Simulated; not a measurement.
**Single-point calculation of Pd**

- system: Pd (1 atom in the cell)
- method: DFT PBE, scalar-relativistic, plane waves, PAW, no spin polarisation

The structure derives from an entry of the Crystallography Open Database. Figures and captions count atoms from 1; the log counts them from 0 in places.

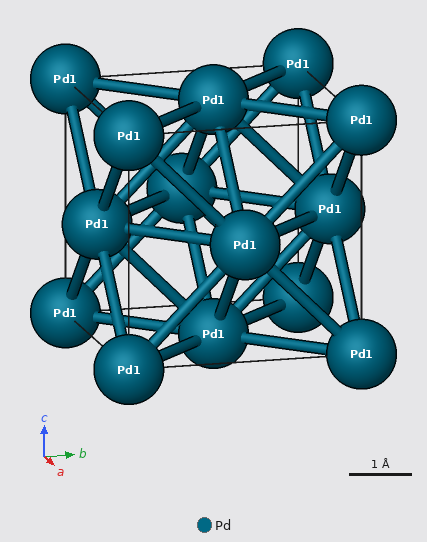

Figure 1. The structure (ball-and-stick view of the cell 4 times as large as that of the calculation, set on its symmetry axes, seen slightly off an axis; atoms are numbered from 1 in the order of the input). Near neighbours in the crystal (not all of them lie inside the picture): Pd has 12 Pd at 2.79 Å.

Input file:
```yaml
crystal:
  lattice:
    - [0.0, 1.9711878737, 1.9711878737]
    - [1.9711878737, 0.0, 1.9711878737]
    - [1.9711878737, 1.9711878737, 0.0]
  atoms:
    - { symbol: Pd, position: [0.0, 0.0, 0.0] }
basis:
  ecutwfc: 420
kpoints:
  mp_grid: { grid: [18, 18, 18] }
  band_path:
    path:
      - [0.0, 0.0, 0.0]
      - [0.5, 0.0, 0.5]
      - [0.625, 0.25, 0.625]
      - [0.375, 0.375, 0.75]
      - [0.5, 0.5, 0.5]
      - [0.5, 0.25, 0.75]
      - [0.22222222, -0.5, -0.27777778]
      - [0.0, 0.0, 0.16666667]
    npoints: 1
hamiltonian:
  xc: pbe
scf:
  occupations: { method: gaussian, width: 0.1 }
  n_extra_bands: 4
output:
  forces: true
  stress: true
  eigenvalues: true
  write_density: true
  write_potential: true
  elf: true
  volumetric_format: npy
```

Run on 1 thread of AMD EPYC (Zen 3), 24 GiB of memory available, shared host.

Command:
```bash
dft run input.yaml --threads 1 --pin off --max-ram 2560MiB --backend cpu --events-out ev --progress --plain --runs-dir out
```

The program's output:
```
scf.n_extra_bands = 4 over 9 filled bands (N_el = 18.0): the run solves 13 bands
Engine: dft, x86_64-unknown-linux-gnu
Pseudopotentials: kind: paw
Pseudopotential: Pd, paw, valence charge 18, recommended cutoff 420 eV (normal), Pd.paw
Functional definition: PBE
  parameter kappa = 0.804
  parameter beta = 0.06672455060314922
  exchange = pbe_x(kappa = kappa, mu = beta*pi^2/3)
  correlation = pbe_c(beta = beta)
Crystal: 1 atoms, lattice volume = 15.318 Å³
Basis set: ecut = 420 eV, 307 PW (Γ), exchange–correlation on 40×40×40 points (8 copies of the dense FFT grid, shifted against one another)
Bands: 13, of which v1, the nominal top of the filled ones, is band 9 counted from 1 (8 counted from 0)
Symmetry: 48 space group operations
Space group: Fm-3m (ITA 225), of the structure as read, at distance tolerance 2.5e-5 Å
k-points: 195 of 5832
Non-local potential: Pd, projectors of the file, l = 0: 2, l = 1: 2, l = 2: 2, l = 3: 1
PAW form: soft (Blöchl's): semilocal exchange-correlation on the pseudo side does not see the compensation charge
PAW one-centre angular grid: Pd, 590 points (default); XC on 64 Gauss nodes
Initial density: superposition of atomic densities (neutral atoms: chi_scale 0, normalization atom), corrected by the library's trained network
Initial wavefunctions: pseudopotential atomic-orbital guess
Functional: x = pbe(κ = 0.804, μ = 0.2195149727645171), c = pbe(β = 0.06672455060314922)
SCF iter   1: F=—  HF=-6972.857846 eV  |F-HF|=—  |Δ(HF+E_count)|=         —  Δρ=4.64e-3  dr2=1.27e-3  ethr=1.77e-3  ⟨swp⟩=5.0  Hψ=14675  notcnv=0
preconditioner: auto → none  [metal: Δε(μ)=0.007 eV  Ē_g=13.870 eV  σ=0.100 eV  W_gap=0.04  n_scr=8 (ndim 8)  ℏωp=30.0 eV  f_vac=0.000  D(μ)=2.43/eV (n_scr^D=50)  sad-step TF]
SCF iter   2: F=—  HF=-6972.857653 eV  |F-HF|=—  |Δ(HF+E_count)|=   1.93e-4  Δρ=2.23e-3  dr2=1.73e-4  ethr=7.06e-6  ⟨swp⟩=1.2  Hψ=4144  notcnv=0
SCF iter   3: F=—  HF=-6972.857753 eV  |F-HF|=—  |Δ(HF+E_count)|=   1.00e-4  Δρ=6.26e-4  dr2=4.16e-5  ethr=9.61e-7  ⟨swp⟩=1.0  Hψ=2535  notcnv=0
SCF iter   4: F=—  HF=-6972.857750 eV  |F-HF|=—  |Δ(HF+E_count)|=   3.79e-6  Δρ=8.42e-5  dr2=3.42e-7  ethr=2.31e-7  ⟨swp⟩=2.1  Hψ=3377  notcnv=0
iter 5 did not close the SCF: its close was put off for the readings that it lacked (scf_convergence_deferred on its scf_iter line)
SCF iter   5: F=-6972.857750 eV  HF=-6972.857750 eV  |F-HF|=2.73e-8  |Δ(HF+E_count)|=   4.20e-7  Δρ=2.40e-5  dr2=5.54e-8  ethr=1.90e-9  ⟨swp⟩=2.8  Hψ=4412  notcnv=0
SCF iter   6: F=-6972.857750 eV  HF=-6972.857750 eV  |F-HF|=2.62e-9  |Δ(HF+E_count)|=   1.22e-8  Δρ=6.78e-6  dr2=4.69e-9  ethr=3.08e-10  ⟨swp⟩=5.0  Hψ=12082  notcnv=0
SCF 1 converged in 6 iterations: F = -6972.857750 eV  dr2 = 4.69e-9
  greatest PAW one-centre occupation: 0.999 electrons in one spin orbital (limit 2), on the Pd atom at site 0 (counted from 0), in its partial waves of l = 0
```

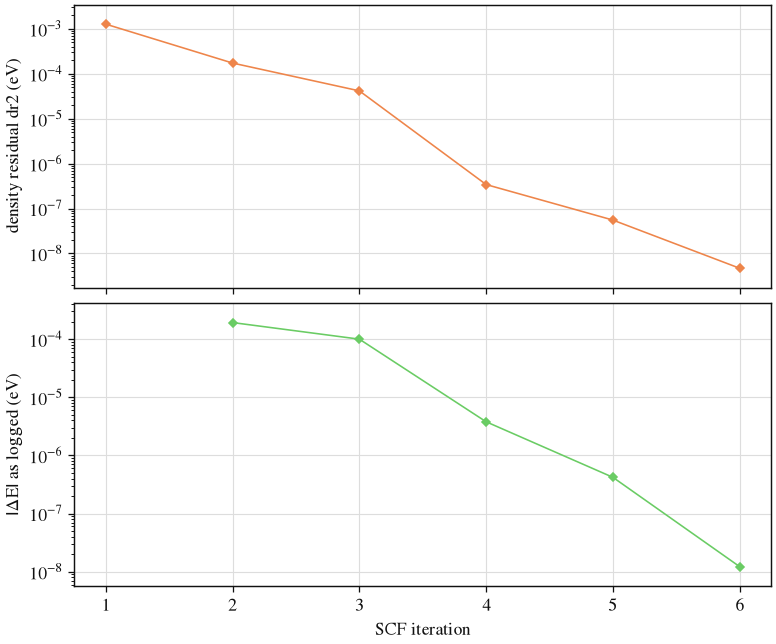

Figure 2. Convergence of the self-consistent field: density residual dr2 and size of the energy change against the SCF iteration. The residual falls at every step.

```
NSCF: frozen V_eff on 8 k-points
SCF converged after 6 iterations
Free energy (F): -6972.857750 eV
Harris-Foulkes:  -6972.857750 eV  (|F-HF|=2.62e-9)
Internal energy: -6972.845541 eV  (E = F + TS)
E sigma→0 (E₀):  -6972.851645 eV
Entropy (-TS):   -0.012209 eV (-12.209 meV/atom)
Fermi energy:    18.826147 eV
--- Per-component energies (eV) ---
  E_band       = -151.817045
  E_kinetic    = 513.127844
  E_local      = -1801.741889  (includes V_loc(G=0)·N_el)
  E_nonlocal   = 217.195042
  E_hartree    = 730.151873
  E_xc         = -168.479505
  E_vxc        = -211.358147  (∫ρ·V_xc dr)
  E_paw        = -3750.191049  (= ΣΔE_a)
  E_vpaw       = -329.346877  (= ΣTr[D̂ρ^β])
  E_aug_tail   = 0.000199  (compensation charges beyond the density's cutoff)
  E_ewald      = -2712.908056
  E_smearing   = -0.012209  (= −TS)
  E_closure    = 0.000000  (closes the sum)
  Σ components = -6972.857750   (vs F -6972.857750, Δ=0.00e0)
--- Forces (eV/Å), atoms counted from 1 ---
  atom   1  Pd    -0.00000000    -0.00000000     0.00000000
  max |Σ_I F_I| component: 1.31e-31 eV/Å
--- Stress (GPa, compression-positive) ---
       -0.029367      -0.000000       0.000000
       -0.000000      -0.029367      -0.000000
        0.000000      -0.000000      -0.029367
  P = ⅓ Tr σ = -0.0294 GPa (-0.294 kbar)
--- Band table (eV; the first three rows and the last of 195) ---
  k-point 0: bands = ["-65.1847", "-30.7123", "-30.7123", "-30.7123", "11.9622", "16.1530", "16.1530", "16.1530", "17.6689", "17.6689", "35.8279", "40.3364", "40.3364"]
  k-point 1: bands = ["-65.1833", "-30.7233", "-30.7138", "-30.7138", "12.0713", "16.1155", "16.1902", "16.1902", "17.6512", "17.6512", "35.9372", "39.6110", "40.4545"]
  k-point 2: bands = ["-65.1794", "-30.7549", "-30.7184", "-30.7184", "12.3870", "16.0218", "16.2872", "16.2872", "17.6146", "17.6146", "36.1626", "38.1301", "40.7922"]
  k-point 194: bands = ["-65.1238", "-30.9676", "-30.9321", "-30.8495", "14.7133", "15.3072", "16.0114", "17.6356", "19.0997", "26.7891", "28.2426", "28.8746", "30.1782"]
```

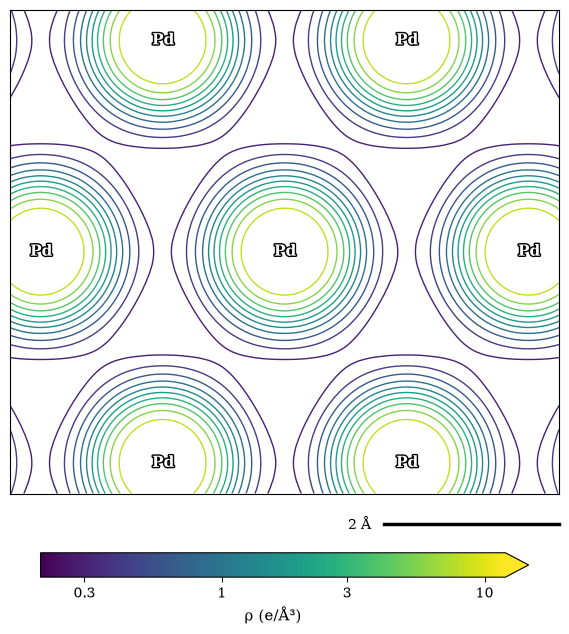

Figure 3. Valence electron density on the (111) plane of the conventional cell. The section cuts through Pd sites. Pd–Pd (2.79 Å): the density is about 0.28 e/Å³ at the midpoint. Away from the nuclei the density in this plane falls to 0.2 e/Å³ at its lowest. Core electrons are frozen (PAW), so the fields are smoothed inside the atomic spheres.

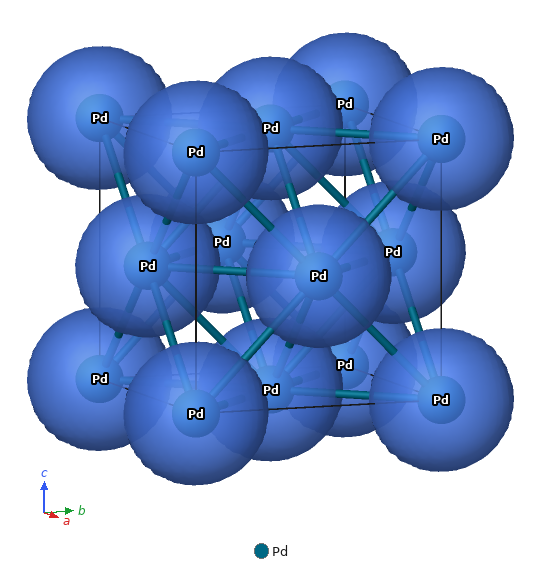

Figure 4. Isosurface of the valence electron density at 0.5 e/Å³ (blue), seen slightly off an axis. Sticks mark near contacts. The outline is the cell set on symmetry axes. At this value the density breaks into separate islands; it holds about 85 % of the electrons treated as valence (semicore included). It is pinched off along the Pd–Pd (2.79 Å) contacts. On the grid the lowest density along these lines, outside the cores, is 0.28 e/Å³ (Pd–Pd, 2.79 Å).

Key numbers:

| quantity | value |
| --- | --- |
| outcome | converged |
| space group (tolerance 0.01 Å) | Fm-3m (225) |
| electrons treated | 18 |
| free energy | −6972.8578 eV |
| Fermi energy | 18.826 eV |
| gap on the k-point mesh | none (metallic) |
| pressure | −0.03 GPa |
| largest force (length of the vector) | under 0.001 eV/Å |
| wall time | 2.3 s |
| peak memory | 0.36 GiB |
